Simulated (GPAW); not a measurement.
# X-ray absorption near the Ti K edge of TiSe in polarised light

TiSe (space group Pnma, No. 62), with a = 6.462 Å, b = 3.494 Å and c = 6.222 Å. The absorbing Ti atom has six Se at 2.52 to 2.78 Å and two Ti at 2.94 Å as nearest neighbours. GPAW gave the spectrum, with LDA and dipole transitions into the empty bands. One of the 16 atoms of the repeated cell carries a core hole, and the excited electron sits in the lowest empty state. The lines are broadened by a Gaussian of 0.94 eV full width that widens to 3.5 eV at 25 eV.

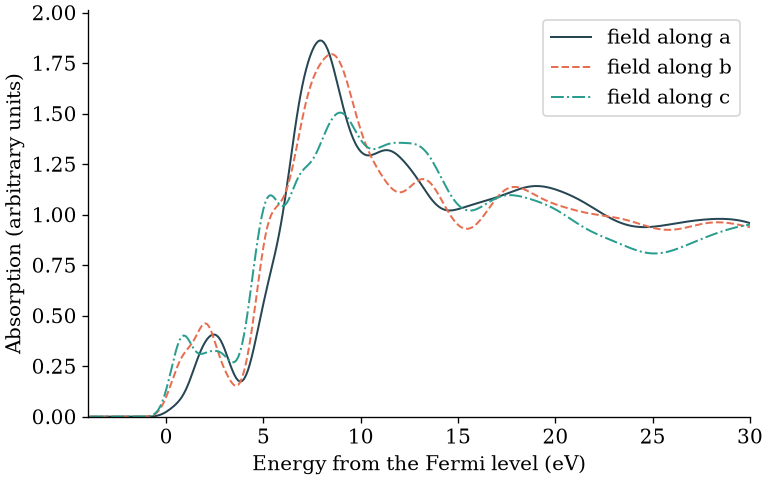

The highest maximum belongs to the field along a, at 7.9 eV; the curve for the field along b peaks at 8.5 eV with 96 % of that height and the curve for the field along c peaks at 8.9 eV with 81 % of that height. Over the first 5 eV the field along c meets 1.6 times the absorption of the field along a. At a K edge the field picks out the empty p states that point along it, so the difference shows how these are oriented. Quadrupole transitions into the 3d states, which add to the pre-edge, are left out. Only 7.0 Å part a hole from its images, so a larger cell could change the shape somewhat.

Values given without a source come from calculations.

Run times and hardware (GPAW, LDA, TiSe, cutoff 430 eV), all on 4 MPI ranks of Arm Neoverse V2, shared host:

| run | atoms | k-mesh | spectrum's k-mesh | empty bands | core hole | wall time |
| --- | --- | --- | --- | --- | --- | --- |
| SCF | 8 | 4×7×4 | – | – | – | 50 s |
| core-level spectrum | 16 | 5×5×5 | 5×5×5 | 210 | XCH | 21 min |
